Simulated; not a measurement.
# Collinear magnetic orders of MnAu2

Wanted: the moments of MnAu2 and the energy of each order that was tried.

Program: an electronic-structure code. Level of theory: PBEsol; plane-wave spin-polarised DFT, collinear, default PAW files, self-consistent single point. Results are calculated unless marked as measured.

In doubt: warnings of the run leave room for a lower electronic state (steps 3, 4, 5), so energies may not be the lowest and differences between runs may mislead; couplings from runs with rigid moments are approximate, which bears on exchange couplings and what follows from them.

## (1) The structure

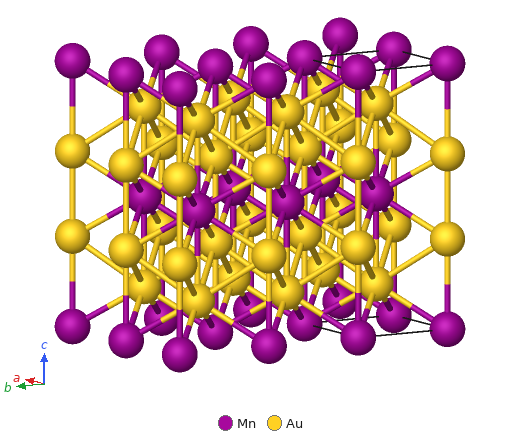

The starting structure, seen from a free direction (manganese purple, gold yellow). 2×3×1 cells are drawn. This picture shows the conventional cell, with its axes. Some periodic images of atoms are drawn too.

## (2) Run 1 (ferro +)

The density is converged from the given moments; the state reached depends on that start.

All moments start parallel, the simplest order.

The input, input.yaml:

```yaml
crystal:
  lattice:
    - [-1.6941179184, 1.6941179184, 4.3776572986]
    - [1.6941179184, -1.6941179184, 4.3776572986]
    - [1.6941179184, 1.6941179184, -4.3776572986]
  atoms:
    - { symbol: Mn, position: [0.0, 0.0, 0.0], spin: 3.5 }
    - { symbol: Au, position: [0.66032778, 0.66032778, 0.0] }
    - { symbol: Au, position: [0.33967222, 0.33967222, 0.0] }
magnetization:
  spin_polarized: true
kpoints:
  mp_grid: { grid: [16, 16, 16] }
hamiltonian:
  xc: pbesol
scf:
  occupations: { method: fermi_dirac, width: 0.15 }
checkpoint:
  write: ground.run
  compress: false
  write_wavefunctions: false
  write_every: 100000
```

Started as:

```bash
$ dft run input.yaml --threads 4 --pin off --max-ram 8192MiB --backend cpu --events-out ev --progress --plain --runs-dir out
```

Numbers of over 12 decimals in the logs are rounded to 6 here.

The program printed:

```text
basis.fft_grid_basis auto: the FFT boxes are laid along the combinations [[1, 0, 1], [0, 1, 1], [0, 0, 1]] of the cell's own vectors, 3.388, 3.388 and 4.990 Å long. The dense box has 24×24×36 points. Along the cell's own vectors, as sized, it would have 36×36×36, 2.25 times as many. Of the 16 symmetry operations that the crystal satisfies within crystal.symmetry.tolerance (time reversal apart; of a slab, those that k [...]
Engine: dft, aarch64-unknown-linux-gnu
Pseudopotentials: kind: paw
Pseudopotential: Mn, paw, valence charge 15, recommended cutoff 420 eV (normal), Mn.paw
Pseudopotential: Au, paw, valence charge 19, recommended cutoff 420 eV (normal), Au.paw
Functional definition: PBEsol
  exchange = pbesol_x
  correlation = pbesol_c
Crystal: 3 atoms, lattice volume = 50.256 Å³
Basis set: ecut = 420 eV, 991 PW (Γ), FFT grids on a1+a3, a2+a3, a3
Bands: 34, of which v1, the nominal top of the filled ones, is band 27 counted from 1 (26 counted from 0)
Symmetry: 16 space group operations
Space group: I4/mmm (ITA 139), of the structure as read, at distance tolerance 3.7e-5 Å
Magnetic group: BNS 139.531 (UNI 1191), of the structure as read, at distance tolerance 3.7e-5 Å
k-points: 349 of 4096
Non-local potential: Mn, projectors of the file, l = 0: 3, l = 1: 2, l = 2: 3, l = 3: 1
Non-local potential: Au, projectors of the file, l = 0: 3, l = 1: 2, l = 2: 2, l = 3: 1
PAW form: soft (Blöchl's): semilocal exchange-correlation on the pseudo side does not see the compensation charge
PAW frozen core: Mn, regenerated for the run's functional, and the local potential with it (the file was generated under x = pbe(κ = 0.804, μ = 0.219515), c = pbe(β = 0.066725))
PAW frozen core: Au, regenerated for the run's functional, and the local potential with it (the file was generated under x = pbe(κ = 0.804, μ = 0.219515), c = pbe(β = 0.066725))
PAW one-centre angular grid: Mn, 590 points (default); XC on 64 Gauss nodes
PAW one-centre angular grid: Au, 590 points (default); XC on 64 Gauss nodes
Initial density: superposition of atomic densities (chi_scale 0.1, normalization cell, long waves kept (reshape's long-wave potential 0.00 eV rms))
Starting moments: Σ|m| = 3.5 μB on 1 of 3 sites
Initial wavefunctions: pseudopotential atomic-orbital guess
Functional: x = pbesol(κ = 0.804, μ = 0.123457), c = pbesol(β = 0.046)
SCF iter   1: F=—  HF=-29886.890689 eV  |F-HF|=—  |Δ(HF+E_count)|=         —  Δρ=1.11e-1 (↑1.11e-1 ↓1.08e-1)  dr2=3.82e1  dr2_m=1.10e-1  M=3.471 μB ∫|m|=3.610 μB  β_m=0.30  ethr=3.10e-3  ⟨swp⟩=4.8  Hψ=78040  notcnv=0
Mixer restart at iter 1: flushing history
preconditioner: auto → Kerker (q_TF=auto, 2.753 Å⁻¹)  [metal: Δε(μ)=0.004 eV  Ē_g=7.905 eV  σ=0.150 eV  W_gap=0.01  n_scr=14 (ndim 8)  ℏωp=28.2 eV  f_vac=0.000  D(μ)=2.28/eV (n_scr^D=22)]
spin=Collinear: Kerker preconditioning applied to the charge; magnetization (m = ρ↑ − ρ↓) channel mixes plain (no charge-response kernel on spin).
SCF iter   2: F=—  HF=-29884.741171 eV  |F-HF|=—  |Δ(HF+E_count)|=    2.15e0  Δρ=5.31e-2 (↑5.31e-2 ↓4.93e-2)  dr2=9.31e0  dr2_m=1.54e-1  M=3.761 μB ∫|m|=3.932 μB  β_m=0.41  ethr=3.10e-3  ⟨swp⟩=3.0  Hψ=50744  notcnv=0  defer=81
SCF iter   3: F=—  HF=-29883.307892 eV  |F-HF|=—  |Δ(HF+E_count)|=    1.43e0  Δρ=2.24e-2 (↑2.24e-2 ↓1.74e-2)  dr2=1.14e0  dr2_m=8.36e-2  M=3.907 μB ∫|m|=4.117 μB  β_m=0.53  ethr=3.10e-3  ⟨swp⟩=2.9  Hψ=44683  notcnv=0  defer=112
SCF iter   4: F=—  HF=-29883.041486 eV  |F-HF|=—  |Δ(HF+E_count)|=   2.66e-1  Δρ=1.29e-2 (↑8.00e-3 ↓1.29e-2)  dr2=1.29e-1  dr2_m=1.04e-2  M=3.983 μB ∫|m|=4.218 μB  β_m=0.64  ethr=2.15e-3  ⟨swp⟩=2.6  Hψ=34941  notcnv=0  defer=133
SCF iter   5: F=—  HF=-29883.098908 eV  |F-HF|=—  |Δ(HF+E_count)|=   5.74e-2  Δρ=7.97e-3 (↑2.75e-3 ↓7.97e-3)  dr2=5.17e-2  dr2_m=4.13e-3  M=4.020 μB ∫|m|=4.262 μB  β_m=0.82  ethr=2.43e-4  ⟨swp⟩=2.8  Hψ=49349  notcnv=0  defer=138
SCF iter   6: F=—  HF=-29883.112751 eV  |F-HF|=—  |Δ(HF+E_count)|=   1.38e-2  Δρ=2.26e-3 (↑9.67e-4 ↓2.26e-3)  dr2=4.14e-3  dr2_m=8.17e-4  M=4.035 μB ∫|m|=4.277 μB  β_m=0.91  ethr=9.75e-5  ⟨swp⟩=2.2  Hψ=35049  notcnv=0  defer=138
SCF iter   7: F=—  HF=-29883.112320 eV  |F-HF|=—  |Δ(HF+E_count)|=   4.31e-4  Δρ=5.64e-4 (↑5.64e-4 ↓5.21e-4)  dr2=1.91e-4  dr2_m=1.01e-4  M=4.034 μB ∫|m|=4.278 μB  β_m=0.96  ethr=7.82e-6  ⟨swp⟩=1.7  Hψ=28540  notcnv=0  defer=132
SCF iter   8: F=—  HF=-29883.112277 eV  |F-HF|=—  |Δ(HF+E_count)|=   4.29e-5  Δρ=6.91e-5 (↑5.91e-5 ↓6.91e-5)  dr2=5.74e-6  dr2_m=8.05e-7  M=4.033 μB ∫|m|=4.278 μB  β_m=0.98  ethr=3.61e-7  ⟨swp⟩=2.1  Hψ=32200  notcnv=0  defer=132
SCF iter   9: F=—  HF=-29883.112278 eV  |F-HF|=—  |Δ(HF+E_count)|=   1.16e-6  Δρ=4.16e-5 (↑3.49e-5 ↓4.16e-5)  dr2=1.96e-6  dr2_m=3.90e-7  M=4.033 μB ∫|m|=4.278 μB  β_m=0.99  ethr=1.08e-8  ⟨swp⟩=2.0  Hψ=37952  notcnv=0  defer=132
SCF iter  10: F=—  HF=-29883.112278 eV  |F-HF|=—  |Δ(HF+E_count)|=   3.70e-7  Δρ=7.09e-6 (↑5.10e-6 ↓7.09e-6)  dr2=4.30e-8  dr2_m=1.11e-8  M=4.033 μB ∫|m|=4.278 μB  β_m=0.99  ethr=3.70e-9  ⟨swp⟩=2.0  Hψ=32955  notcnv=0  defer=132
SCF iter  11: F=-29883.112278 eV  HF=-29883.112278 eV  |F-HF|=8.47e-9  |Δ(HF+E_count)|=   7.57e-9  Δρ=2.33e-6 (↑2.33e-6 ↓1.50e-6)  dr2=1.00e-8  dr2_m=1.50e-10  M=4.033 μB ∫|m|=4.278 μB  ethr=8.11e-11  ⟨swp⟩=1.3  Hψ=68095  notcnv=0
SCF 1 converged in 11 iterations: F = -29883.112278 eV  dr2 = 1.00e-8
  greatest PAW one-centre occupation: 1.002 electrons in one spin orbital (limit 2), on the Mn atom at site 0 (counted from 0), in its partial waves of l = 1
SCF converged after 11 iterations
Magnetization: 4.0332 μB (28.5166 up, 24.4834 down)
Absolute magnetization: 4.2812 μB (∫|ρ↑−ρ↓|, with the PAW one-centre terms)
Spin contamination: 0.1819 ħ² per cell (⟨S²⟩ above its minimum at these occupations)
Per-site moments (μB) at R_I (Å): [(3.873053, 1.145421), (0.053855, 1.145421), (0.053855, 1.145421)]
Free energy (F): -29883.112278 eV
Harris-Foulkes:  -29883.112278 eV  (|F-HF|=8.47e-9)
Internal energy: -29883.034455 eV  (E = F + TS)
E sigma→0 (E₀):  -29883.073366 eV
Entropy (-TS):   -0.077823 eV (-25.941 meV/atom)
Fermi energy:    18.174783 eV
--- Per-component energies (eV) ---
  E_band       = -706.861510
  E_kinetic    = 1508.069852
  E_local      = -5453.219257  (includes V_loc(G=0)·N_el)
  E_nonlocal   = 402.583762
  E_hartree    = 2278.838953
  E_xc         = -564.369114
  E_vxc        = -692.068599  (∫ρ·V_xc dr)
  E_paw        = -20404.904993  (= ΣΔE_a)
  E_vpaw       = -1029.909551  (= ΣTr[D̂ρ^β])
  E_aug_tail   = 0.002859  (compensation charges beyond the density's cutoff)
  E_ewald      = -7650.825126
  E_core_change = 0.788608  (= ΣΔE_core)
  E_smearing   = -0.077823  (= −TS)
  E_closure    = 0.000000  (closes the sum)
  Σ components = -29883.112278   (vs F -29883.112278, Δ=0.00e0)
```

Elapsed: 32 s, on 4 threads of Arm Neoverse N1, shared host; peak memory 0.98 GiB; 2 min of CPU time.

Reading the cycles: dr2 is the Hartree energy of the density residual (eV), the measure of convergence; HF is the Harris–Foulkes estimate of the energy, which meets the free energy F at convergence.

Site moment by atom:

```
atom  site moment (μB)
 Mn1              3.87
 Au2              0.05
 Au3              0.05
```

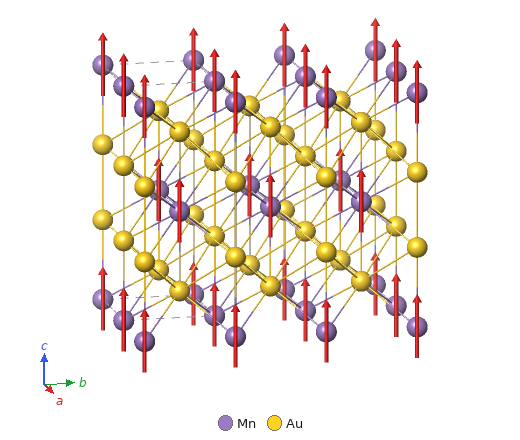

Site moment as arrows, the longest 3.87 μB. Up and down stand for the sign. Arrows give size and sign along the axis of quantisation, drawn up and down the page. 2×3×1 conventional cells are drawn. Some periodic images of atoms are drawn too.

The run ends ferromagnetic, with moments up to 3.87 μB.

## (3) Order 2, typed as antiferro q=(0,0,1/2) +−

Wavevectors q are in fractions of the reciprocal vectors of the first cell as typed.

Opposed moments come next; the k mesh has the same density, so that energies compare.

This order needs a doubled cell of 6 atoms.

input.yaml, the sections that differ from step 2:

```yaml
crystal:
  lattice:
    - [-1.6941179184, 1.6941179184, 4.3776572986]
    - [1.6941179184, -1.6941179184, 4.3776572986]
    - [3.3882358368, 3.3882358368, -8.7553145972]
  atoms:
    - { symbol: Mn, position: [0.0, 0.0, 0.0], spin: 3.5 }
    - { symbol: Mn, position: [0.0, 0.0, 0.5], spin: -3.5 }
    - { symbol: Au, position: [0.66032778, 0.66032778, 0.0] }
    - { symbol: Au, position: [0.66032778, 0.66032778, 0.5] }
    - { symbol: Au, position: [0.33967222, 0.33967222, 0.0] }
    - { symbol: Au, position: [0.33967222, 0.33967222, 0.5] }
kpoints:
  mp_grid: { grid: [16, 16, 8] }
# magnetization, hamiltonian, scf, checkpoint: as in step 2
```

The program printed:

```text
[...]
band count auto-derived: 69 (N_el = 106.0; filled up to band 53; 68 by the electrons, moments and atoms)
[...]
Crystal: 6 atoms, lattice volume = 100.512 Å³
Basis set: ecut = 420 eV, 1963 PW (Γ), FFT grids on a1+a2+a3, a2, −a1+a2
Bands: 69, of which v1, the nominal top of the filled ones, is band 53 counted from 1 (52 counted from 0)
Symmetry: 8 space group operations
[...]
k-points: 333 of 2048
[...]
Starting moments: Σ|m| = 7 μB on 2 of 6 sites
Starting magnetic order: antiferromagnet; a translation exchanges its spin sublattices: spin-degenerate at every k-point
[...]
SCF iter   1: F=—  HF=-59773.457528 eV  |F-HF|=—  |Δ(HF+E_count)|=         —  Δρ=1.10e-1 (↑1.10e-1 ↓1.10e-1)  dr2=7.77e1  dr2_m=1.50e-1  M=0.000 μB ∫|m|=6.873 μB  β_m=0.30  ethr=3.10e-3  ⟨swp⟩=4.8  Hψ=71128  notcnv=0  defer=609
[...]
SCF iter  12: F=-59765.940111 eV  HF=-59765.940111 eV  |F-HF|=2.58e-9  |Δ(HF+E_count)|=  7.06e-10  Δρ=9.19e-7 (↑9.19e-7 ↓9.19e-7)  dr2=3.00e-9  dr2_m=2.28e-11  M=0.000 μB ∫|m|=8.406 μB  ethr=1.06e-11  ⟨swp⟩=1.9  Hψ=59211  notcnv=0
SCF 1 converged in 12 iterations: F = -59765.940111 eV  dr2 = 3.00e-9
[...]
WARN: an SCF from ferromagnetic starting moments (-3.92, -3.92, 0.00, 0.00, 0.00, 0.00 Bohr magnetons, atom by atom) was not made, by what the run has read of turns of its moments that order reads lower: the deck asks for what bars it, or types moments that do (magnetization.spin_polarized, in the input reference, names some of the keys), or the run goes by scf.lower_state_search: light, the default, which as a rule tries one only behind a close that has lost an order of both signs, or on which an open d or half-filled 4f shell of a PAW file has lost a moment that was set nearer to Hund's than to what is left; [rest of the remark cut]
SCF converged after 12 iterations
Magnetization: 0.0000 μB (53.0000 up, 53.0000 down)
Absolute magnetization: 8.4223 μB (∫|ρ↑−ρ↓|, with the PAW one-centre terms)
[...]
Per-site moments (μB) at R_I (Å): [(3.902676, 1.145421), (-3.902676, 1.145421), (-0.000867567, 1.145421), (0.000867567, 1.145421), (-0.000867567, 1.145421), (0.000867567, 1.145421)]
Free energy (F): -59765.940111 eV
[...]
Internal energy: -59765.690772 eV  (E = F + TS)
E sigma→0 (E₀):  -59765.815442 eV
Entropy (-TS):   -0.249339 eV (-41.556 meV/atom)
Fermi energy:    18.214215 eV
[...]
```

Elapsed: 100 s, on 4 threads; peak memory 2.5 GiB; 6.5 min of CPU time.

Site moment by atom:

```
atom  site moment (μB)
 Mn1              3.90
 Mn2             -3.90
 Au3              0.00
 Au4              0.00
 Au5              0.00
 Au6              0.00
```

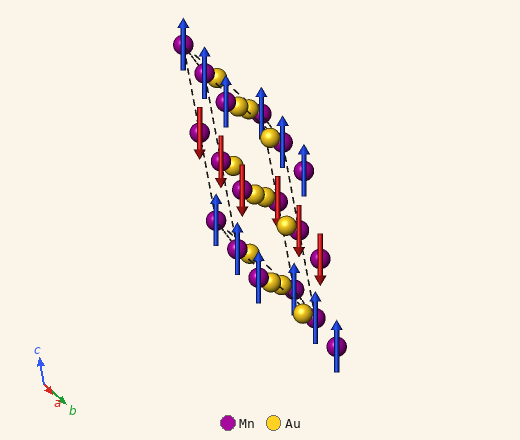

Site moment as arrows, the longest 3.90 μB. Up and down stand for the sign. Arrows give size and sign along the axis of quantisation, drawn up and down the page. The two directions have two colours. 2×1×1 cells are drawn. Some periodic images of atoms are drawn too.

The run ends antiferromagnetic, with moments up to 3.90 μB, 47.4 meV an atom above the first run in free energy.

## (4) Start 3: antiferro q=(1/2,1/2,1/2) +−

The density is converged from the given moments; the state reached depends on that start.

This order needs a doubled cell of 6 atoms.

This run holds the same structure in another cell (a 4.990 → 9.981 Å, b 4.990 → 8.755 Å, c 9.981 → 3.388 Å, α 140.3 → 90.0°, β 140.3 → 70.2°, γ 57.4 → 28.7°).

input.yaml, the sections that differ from step 3:

```yaml
crystal:
  lattice:
    - [-3.3882358368, 3.3882358368, 8.7553145972]
    - [0.0, 0.0, 8.7553145972]
    - [0.0, 3.3882358368, 0.0]
  atoms:
    - { symbol: Mn, position: [0.0, 0.0, 0.0], spin: 3.5 }
    - { symbol: Mn, position: [0.5, 0.0, 0.0], spin: -3.5 }
    - { symbol: Au, position: [0.0, 0.66032778, 0.0] }
    - { symbol: Au, position: [0.5, 0.66032778, 0.0] }
    - { symbol: Au, position: [0.0, 0.33967222, 0.0] }
    - { symbol: Au, position: [0.5, 0.33967222, 0.0] }
kpoints:
  mp_grid: { grid: [8, 16, 16] }
# magnetization, hamiltonian, scf, checkpoint: as in step 3
```

The program printed:

```text
[...]
Crystal: 6 atoms, lattice volume = 100.512 Å³
Basis set: ecut = 420 eV, 1969 PW (Γ), FFT grids on a1−a2−a3, a2, a3
Bands: 69, of which v1, the nominal top of the filled ones, is band 53 counted from 1 (52 counted from 0)
[... 1 set-up line as in the run before ...]
[...]
k-points: 205 of 2048
[...]
Starting moments: Σ|m| = 7 μB on 2 of 6 sites
[...]
Per-site moments (μB) at R_I (Å): [(3.929395, 1.145421), (-3.929395, 1.145421), (-0.056263, 1.145421), (0.056263, 1.145421), (-0.056263, 1.145421), (0.056263, 1.145421)]
Free energy (F): -59766.075860 eV
[...]
Internal energy: -59765.871590 eV  (E = F + TS)
E sigma→0 (E₀):  -59765.973725 eV
Entropy (-TS):   -0.204270 eV (-34.045 meV/atom)
Fermi energy:    18.279376 eV
[...]
[key lines of the parts left out:]
SCF converged after 11 iterations
Magnetization: 0.0000 μB (53.0000 up, 53.0000 down)
```

It took 56 s on 4 threads; peak memory 1.7 GiB; 3.6 min of CPU time.

Site moment by atom:

```
atom  site moment (μB)
 Mn1              3.93
 Mn2             -3.93
 Au3             -0.06
 Au4              0.06
 Au5             -0.06
 Au6              0.06
```

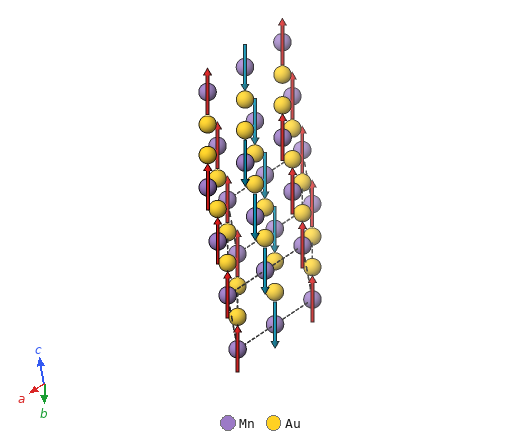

Site moment as arrows, the longest 3.93 μB. Up and down stand for the sign. Arrows give size and sign along the axis of quantisation, drawn up and down the page. The two directions have two colours. 1×1×3 cells are drawn. Some periodic images of atoms are drawn too.

The run ends antiferromagnetic, with moments up to 3.93 μB, 24.8 meV an atom above the first run in free energy.

## (5) Order 4, typed as antiferro q=(0,1/2,0) +−

This order needs a doubled cell of 6 atoms.

This run holds the same structure in another cell (a 9.981 → 4.990 Å, b 8.755 → 9.981 Å, c 3.388 → 4.990 Å, α 90.0 → 140.3°, β 70.2 → 140.3°, γ 28.7 → 57.4°).

input.yaml, the sections that differ from step 4:

```yaml
crystal:
  lattice:
    - [-1.6941179184, 1.6941179184, 4.3776572986]
    - [3.3882358368, -3.3882358368, 8.7553145972]
    - [1.6941179184, 1.6941179184, -4.3776572986]
  atoms:
    - { symbol: Mn, position: [0.0, 0.0, 0.0], spin: 3.5 }
    - { symbol: Mn, position: [0.0, 0.5, 0.0], spin: -3.5 }
    - { symbol: Au, position: [0.66032778, 0.33016389, 0.0] }
    - { symbol: Au, position: [0.66032778, 0.83016389, 0.0] }
    - { symbol: Au, position: [0.33967222, 0.16983611, 0.0] }
    - { symbol: Au, position: [0.33967222, 0.66983611, 0.0] }
kpoints:
  mp_grid: { grid: [16, 8, 16] }
# magnetization, hamiltonian, scf, checkpoint: as in step 4
```

The program printed:

```text
[...]
Crystal: 6 atoms, lattice volume = 100.512 Å³
Basis set: ecut = 420 eV, 1975 PW (Γ), FFT grids on a1+a3, a2+2a3, a3
Bands: 69, of which v1, the nominal top of the filled ones, is band 53 counted from 1 (52 counted from 0)
Symmetry: 4 space group operations
[...]
k-points: 554 of 2048
[...]
Starting moments: Σ|m| = 7 μB on 2 of 6 sites
[...]
Per-site moments (μB) at R_I (Å): [(3.896528, 1.145421), (-3.896528, 1.145421), (-0.017851, 1.145421), (0.017851, 1.145421), (0.017851, 1.145421), (-0.017851, 1.145421)]
Free energy (F): -59765.993925 eV
[...]
Internal energy: -59765.759030 eV  (E = F + TS)
E sigma→0 (E₀):  -59765.876477 eV
Entropy (-TS):   -0.234895 eV (-39.149 meV/atom)
Fermi energy:    18.272846 eV
[...]
[key lines of the parts left out:]
SCF converged after 12 iterations
Magnetization: 0.0000 μB (53.0000 up, 53.0000 down)
```

It took 2.8 min on 4 threads; peak memory 3.8 GiB; 11 min of CPU time.

The run ends antiferromagnetic, with moments up to 3.90 μB, 38.4 meV an atom above the first run in free energy.

## (6) Ranking

Lowest of the starts tried; no proof of the ground state. Ranking, by row:

```
                 typed order        final state  order kept  energy over the lowest (meV an atom)  energy (meV a magnetic atom)  largest moment (μB)  net moment (μB a cell)  atoms
                     ferro +      ferromagnetic         yes                                     0                             0                3.873                   4.033      3
antiferro q=(1/2,1/2,1/2) +-  antiferromagnetic         yes                                 24.78                         74.35                3.929                       0      6
    antiferro q=(0,1/2,0) +-  antiferromagnetic         yes                                 38.44                         115.3                3.897                       0      6
    antiferro q=(0,0,1/2) +-  antiferromagnetic         yes                                 47.41                         142.2                3.903                       0      6
```

## (7) Do the couplings give these energies?

Couplings from a run on the lowest state (rigid moments), the nearest shells, then any above a tenth of the largest J:

```
 pair  distance (Å)  mean J (meV)  range within the shell (meV)
Mn–Mn          3.39          9.60                             0
Mn–Mn          4.79          2.66                             0
Mn–Mn          4.99          4.84                             0
Mn–Mn          6.78        -0.464                             0
Mn–Mn          6.92         0.546                             0
Mn–Mn          7.58       -0.0752                             0
Mn–Mn          8.42         -1.54                             0
Mn–Mn          8.76         -1.62                             0
```

With E = −Σ J e·e over ordered pairs, summed pair by pair out to 11.07 Å, the orders cost (meV a magnetic atom):

```
                 typed order  self-consistent  from the couplings
                     ferro +              0.0                 0.0
antiferro q=(1/2,1/2,1/2) +-             74.3                69.9
    antiferro q=(0,1/2,0) +-            115.3                92.2
    antiferro q=(0,0,1/2) +-            142.2               112.7
```

## (8) Summary of results

```yaml
lowest_state_found: ferromagnetic (typed ferro +)
largest_site_moment_in_that_state: 3.87 μB
net_moment_a_cell_in_that_state: 4.03 μB
next_state: antiferromagnetic, 74.3 meV a magnetic atom higher
```

**Reading.** Of the runs that finished, the ferromagnetic state from the start «ferro +» lies lowest, with moments up to 3.87 μB, 74 meV a magnetic atom below the next, an antiferromagnetic state. The moments on Mn change by no more than 2 % between the orders, so they keep their size. The couplings rank the orders as the self-consistent runs do; the largest miss is 29.5 meV, on an order at 142 meV. These are free energies at a smearing of 0.15 eV; extrapolated to zero width the step to the next state is 86.5 meV a magnetic atom.

**Limits.** Only free energies at a smearing of 0.15 eV are compared; with states at the Fermi level the differences shift at zero width. Only 4 distinct end states were reached, which is no proof of the ground state: further patterns and wavevectors are not in the ranking. The cell is a computed entry of a database, at its computed volume; whether it is the phase that this substance takes at low temperature was not checked, so the results belong to this structure alone.

[Logs and program files are shortened in this print: banners, set-up blocks, solver, clock and traceback lines can be left out without a mark of their own.]

[Logs are printed without paths, hosts, clocks, repeated set-up lines and the standing remarks that a program may print on its own settings, such as how far it seeks lower states.]

[Hosts, paths, dates, database ids (printed as entryN), source tags and the programs' standing remarks are cut or masked in the printed files.]

[Where a cell is said to come from a database of computed structures, the database is the Materials Project.]
